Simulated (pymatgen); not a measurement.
# X-ray powder lines of NiSi₂

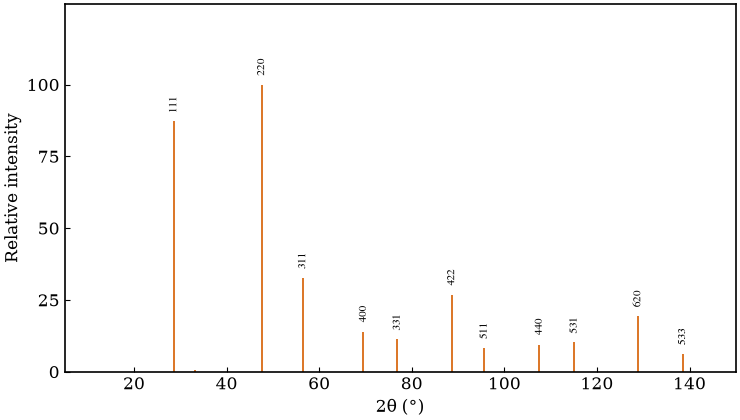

NiSi₂ (space group Fm3̄m, No. 225), with a = 5.406 Å. What is shown is a simulation from the crystal structure: Cu Kα radiation (1.5418 Å), from 5° to 150°, kinematic theory, B factors of 0.5 to 0.8 Å². Lines under 0.5 % of the strongest are left out.

The highest line, (220), stands at 2θ = 47.58° (d = 1.911 Å). The next strongest, (111) at 28.60°, reaches 87 % of it. (220) gathers 12 equivalent planes, which helps it to its height in a powder. The first line, (111) at 28.60°, comes from the widest-spaced planes that reflect noticeably, 3.121 Å apart. Mixed indices such as (100) or (110) don't occur, because the cell is face-centred.

The nine strongest lines:

```
2θ (°)  d (Å)  hkl  planes  relative intensity
 28.60  3.121  111       8                  87
 47.58  1.911  220      12                 100
 56.45  1.630  311      24                  33
 69.56  1.351  400       6                  14
 76.87  1.240  331      24                  11
 88.63  1.103  422      24                  27
107.55  0.956  440      12                   9
115.06  0.914  531      48                  10
128.82  0.855  620      24                  19
```

Run time: 2.5 s on 1 thread of Arm Neoverse N1, shared host (pymatgen, X-ray powder pattern, Si2Ni).
